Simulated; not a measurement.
# Al2H2 (triplet): correlated methods under varied settings at scale of all distances = 1.781

Aim: run Al2H2 (triplet) at one geometry under a spread of methods and options, and see what each costs and gives.

Computed with an electronic-structure code, Gaussian basis. Level: the settings change from run to run.

17 further runs of the same task are left out: 12 that didn't finish, 5 set aside as unsound or not needed.

## (1) The system

The geometry derives from a PBE0/def2-TZVP stationary point (not a proven minimum). All distances are scaled together.

4 atoms, charge 0, spin multiplicity 3.

Atoms are counted from 1 here; the program's logs count them from 0.

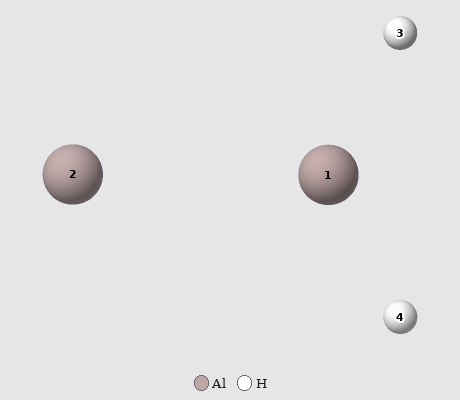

The geometry (aluminium light grey, hydrogen white); atoms are numbered from 1 in the order of the file.

## (2) MP2 on UHF/STO-3G

The input, in.yaml:

```yaml
crystal:
  periodic: [false, false, false]
  atoms:
    - {symbol: Al, position_ang: [0.000000, 0.000000, -2.138905]}
    - {symbol: Al, position_ang: [0.000000, 0.000000, 2.393918]}
    - {symbol: H, position_ang: [0.000000, 2.526170, -3.413211]}
    - {symbol: H, position_ang: [0.000000, -2.526170, -3.413211]}
basis:
  gaussian: {orbitals: STO-3G}
magnetization: {spin_polarized: true, initial_magnetization: 2}
correlation: {method: mp2, electrons: outside_noble_gas}
output: {forces: true}
```

Started as:

```sh
$ dft run in.yaml --threads 1 --pin off --events-out ev --progress --plain --max-ram 2393MiB
```

Log, cut to the lines that bear on the results:

```text
Functional definition: HF
  name "HF"
  cite "Fock, Z. Phys. 61, 126 (1930) doi:10.1007/BF01340294"
  parent pbe
[...]
203 factors; integrals over basis functions are off by at most 2.3e-5 eV
[...]
mean field -13025.58670296 eV, -478.6814822738 hartree, gradient 1.6e-6 eV, S^2 2.690687; 24 other end points of the search recorded, 0 dependent functions left out
10 core orbitals not correlated: weight in the atoms' cores, before any rotation towards them, 1.000 or more for the frozen orbitals, at most 0.000 for the correlated occupied ones
reference -13025.58670296 eV, -478.6814822738 hartree; 5, 3 occupied and 5, 7 virtual orbitals, 203 factors
second order -0.83397487 eV of doubles, -0.00000000 eV of singles
[...]
Total energy: -13026.42067783 eV, -478.7121302852 hartree
Atom 0 at     0.000000     0.000000    -2.138905 Å, force     0.000000     0.000000    -1.227415 eV/Å
Atom 1 at     0.000000     0.000000     2.393918 Å, force    -0.000000    -0.000000    -0.056115 eV/Å
Atom 2 at     0.000000     2.526170    -3.413211 Å, force    -0.000000    -1.018198     0.641765 eV/Å
Atom 3 at     0.000000    -2.526170    -3.413211 Å, force     0.000000     1.018198     0.641765 eV/Å
Dipole moment:    -0.000000     0.000000     0.327797 e Å
```

It took 0.63 s on 1 thread of Arm Neoverse V1, shared host.

From the report: ⟨S²⟩ of the determinant 2.691 (pure triplet: 2.00). The determinant is far from a pure spin state, so its energy mixes those of several spin states (harmless only where they are near-degenerate, as at dissociation).

## (3) HF/6-31G

The input, in.yaml:

```yaml
crystal:
  periodic: [false, false, false]
  atoms:
    - {symbol: Al, position_ang: [0.000000, 0.000000, -2.138905]}
    - {symbol: Al, position_ang: [0.000000, 0.000000, 2.393918]}
    - {symbol: H, position_ang: [0.000000, 2.526170, -3.413211]}
    - {symbol: H, position_ang: [0.000000, -2.526170, -3.413211]}
basis:
  gaussian: {orbitals: 6-31G, fitting: {mean_field: def2-universal-jkfit}}
magnetization: {spin_polarized: false, initial_magnetization: 2}
hamiltonian: {xc: hf, pseudopotentials: {relativity: none}}
scf: {lower_state_search: light}
output: {orbitals: {seedname: orbitals}}
```

Same command.

Log, cut to the lines that bear on the results:

```text
Functional definition: HF
  name "HF"
  cite "Fock, Z. Phys. 61, 126 (1930) doi:10.1007/BF01340294"
  parent pbe
[...]
292 factors; integrals over basis functions are off by at most 1.6e-1 eV
[...]
mean field -13189.39837601 eV, -484.7014502230 hartree, gradient 6.2e-6 eV, S^2 2.000000; 7 other end points of the search recorded, 0 dependent functions left out
reference -13189.39837601 eV, -484.7014502230 hartree; 15, 13 occupied and 15, 17 virtual orbitals, 292 factors
Total energy: -13189.39837601 eV, -484.7014502230 hartree
```

Run time: 0.72 s. Hardware: 1 thread of Arm Neoverse V1, shared host.

## (4) MRCISD+Q(4,3)/6-31G

The input, in.yaml:

```yaml
crystal:
  periodic: [false, false, false]
  atoms:
    - {symbol: Al, position_ang: [0.000000, 0.000000, -2.138905]}
    - {symbol: Al, position_ang: [0.000000, 0.000000, 2.393918]}
    - {symbol: H, position_ang: [0.000000, 2.526170, -3.413211]}
    - {symbol: H, position_ang: [0.000000, -2.526170, -3.413211]}
basis:
  gaussian: {orbitals: 6-31G}
magnetization: {spin_polarized: false, initial_magnetization: 2}
correlation: {method: fic_mrcisd_q, electrons: valence, active_space: {window: {electrons: 4, orbitals: 3}}}
accuracy: high
scf: {lower_state_search: off}
```

Launched as before.

Log, cut to the lines that bear on the results:

```text
Functional definition: HF
  name "HF"
  cite "Fock, Z. Phys. 61, 126 (1930) doi:10.1007/BF01340294"
  parent pbe
[...]
619 factors; integrals over basis functions are off by at most 3.1e-9 eV
[...]
mean field -13188.57247190 eV, -484.6710988069 hartree, gradient 1.6e-8 eV, S^2 2.000000; 0 other end points of the search recorded, 0 dependent functions left out
reference -13188.57247190 eV, -484.6710988069 hartree; 15, 13 occupied and 15, 17 virtual orbitals, 619 factors
state -13189.39767619 eV, -484.7014245051 hartree
contracted CI cycle   1: correlation 0.00000000 eV, 0.0000000000 hartree, residual 6.99e0 eV
contracted CI cycle   2: correlation -2.25670055 eV, -0.0829322156 hartree, residual 1.85e0 eV
contracted CI cycle   3: correlation -2.42077010 eV, -0.0889616603 hartree, residual 8.95e-1 eV
contracted CI cycle   4: correlation -2.45920605 eV, -0.0903741554 hartree, residual 4.47e-1 eV
[...]
contracted CI cycle  14: correlation -2.46818870 eV, -0.0907042617 hartree, residual 2.10e-4 eV
contracted CI cycle  15: correlation -2.46818870 eV, -0.0907042617 hartree, residual 1.17e-4 eV
contracted CI cycle  16: correlation -2.46818870 eV, -0.0907042618 hartree, residual 5.84e-5 eV
contracted CI cycle  17: correlation -2.46818870 eV, -0.0907042618 hartree, residual 2.50e-5 eV
contracted CI cycle  18: correlation -2.46818870 eV, -0.0907042618 hartree, residual 1.29e-5 eV
contracted CI cycle  19: correlation -2.46818870 eV, -0.0907042618 hartree, residual 6.06e-6 eV
contracted CI cycle  20: correlation -2.46818870 eV, -0.0907042618 hartree, residual 2.87e-6 eV
state -13189.39767619 eV, -484.7014245051 hartree; corrected -13192.29056061 eV, -484.8077360468 hartree
WARN: 1 active orbitals are nearly empty or full. The corrections depend on them more than the energy does, and are more stable in an active space without them
Total energy: -13192.29056061 eV, -484.8077360468 hartree
Checks for a lower state left out: stability, starts, cluster_reference, orbital_swaps, neighbouring_geometries, increment
```

Run time: 0.75 s. Hardware: 1 thread of Arm Neoverse V1, shared host.

From the report: 9 determinants; active occupations 2.00, 1.00, 1.00. The report marks this result as in doubt.

## (5) MRCISD+Q(4,3)/6-31G

in.yaml: that of step 4 with these lines changed.

```diff
@@ -10,4 +10,2 @@
 magnetization: {spin_polarized: false, initial_magnetization: 2}
-correlation: {method: fic_mrcisd_q, electrons: valence, active_space: {window: {electrons: 4, orbitals: 3}}}
-accuracy: high
-scf: {lower_state_search: off}
+correlation: {method: fic_mrcisd_q, electrons: outside_noble_gas, active_space: {window: {electrons: 4, orbitals: 3}}}
```

Same command.

Log, cut to the lines that bear on the results:

```text
Functional definition: HF
  name "HF"
  cite "Fock, Z. Phys. 61, 126 (1930) doi:10.1007/BF01340294"
  parent pbe
[...]
340 factors; integrals over basis functions are off by at most 2.4e-4 eV
[...]
mean field -13189.39762835 eV, -484.7014227471 hartree, gradient 1.9e-6 eV, S^2 2.000000; 22 other end points of the search recorded, 0 dependent functions left out
reference -13188.57242282 eV, -484.6710970031 hartree; 15, 13 occupied and 15, 17 virtual orbitals, 340 factors
state -13189.39762835 eV, -484.7014227471 hartree
contracted CI cycle   1: correlation 0.00000000 eV, 0.0000000000 hartree, residual 6.99e0 eV
contracted CI cycle   2: correlation -2.25669650 eV, -0.0829320667 hartree, residual 1.85e0 eV
contracted CI cycle   3: correlation -2.42075445 eV, -0.0889610851 hartree, residual 8.95e-1 eV
contracted CI cycle   4: correlation -2.45919261 eV, -0.0903736616 hartree, residual 4.47e-1 eV
[...]
contracted CI cycle   8: correlation -2.42194737 eV, -0.0890049241 hartree, residual 3.76e-2 eV
contracted CI cycle   9: correlation -2.42202427 eV, -0.0890077504 hartree, residual 3.19e-2 eV
contracted CI cycle  10: correlation -2.42207200 eV, -0.0890095041 hartree, residual 1.57e-2 eV
contracted CI cycle  11: correlation -2.42208574 eV, -0.0890100092 hartree, residual 7.60e-3 eV
contracted CI cycle  12: correlation -2.42208779 eV, -0.0890100847 hartree, residual 3.14e-3 eV
contracted CI cycle  13: correlation -2.42208813 eV, -0.0890100970 hartree, residual 1.15e-3 eV
contracted CI cycle  14: correlation -2.42208818 eV, -0.0890100988 hartree, residual 4.57e-4 eV
state -13188.51564029 eV, -484.6690102837 hartree; corrected -13191.48975803 eV, -484.7783070946 hartree
state -13189.39762835 eV, -484.7014227471 hartree; corrected -13192.29050454 eV, -484.8077339861 hartree
WARN: 1 active orbitals are nearly empty or full. The corrections depend on them more than the energy does, and are more stable in an active space without them
Total energy: -13192.29050454 eV, -484.8077339861 hartree
```

It took 2.1 s on 1 thread of Arm Neoverse V1, shared host.

From the report: 9 determinants; active occupations 2.00, 1.00, 1.00. The report marks this result as in doubt.

## (6) HF/6-31G

in.yaml: that of step 5 with these lines changed.

```diff
@@ -10,2 +10,3 @@
 magnetization: {spin_polarized: false, initial_magnetization: 2}
-correlation: {method: fic_mrcisd_q, electrons: outside_noble_gas, active_space: {window: {electrons: 4, orbitals: 3}}}
+hamiltonian: {xc: hf}
+output: {orbitals: {seedname: orbitals}}
```

Launched as before.

Log, cut to the lines that bear on the results:

```text
Functional definition: HF
  name "HF"
  cite "Fock, Z. Phys. 61, 126 (1930) doi:10.1007/BF01340294"
  parent pbe
[...]
340 factors; integrals over basis functions are off by at most 2.4e-4 eV
[...]
mean field -13189.39762835 eV, -484.7014227471 hartree, gradient 3.7e-6 eV, S^2 2.000000; 6 other end points of the search recorded, 0 dependent functions left out
reference -13189.39762835 eV, -484.7014227471 hartree; 15, 13 occupied and 15, 17 virtual orbitals, 340 factors
Total energy: -13189.39762835 eV, -484.7014227471 hartree
```

Wall time 0.63 s (1 thread of Arm Neoverse V1, shared host).

## (7) All runs side by side

Where basis and cores are those of an earlier FCI/6-31G run (-13192.3754 eV), and the state is the same kind, the miss against it is given. † marks a result that the program doubts.

```tsv
level	correlated	functions	energy (eV)	from FCI (meV)	time
MP2 on UHF/STO-3G	outside noble gas	20	-13026.4207		0.63 s
HF/6-31G		30	-13189.3984		0.72 s
MRCISD+Q(4,3)/6-31G †	valence	30	-13192.2906		0.75 s
MRCISD+Q(4,3)/6-31G †	outside noble gas	30	-13192.2905	84.9	2.1 s
HF/6-31G		30	-13189.3976	2977.8	0.63 s
```

## (8) Results

| quantity | value |
| --- | --- |
| runs | 5 |
| quickest | MP2 on UHF/STO-3G, 0.63 s |
| slowest | MRCISD+Q(4,3)/6-31G †, 2.1 s |

In words: Total energies in different bases, with other cores or another treatment of relativity can't be set against each other. MRCISD+Q(4,3)/6-31G † took 3 times as long as MP2 on UHF/STO-3G; the jobs differ in more than the method. Hartree-Fock, CASSCF and CASCI lack dynamic correlation by design.
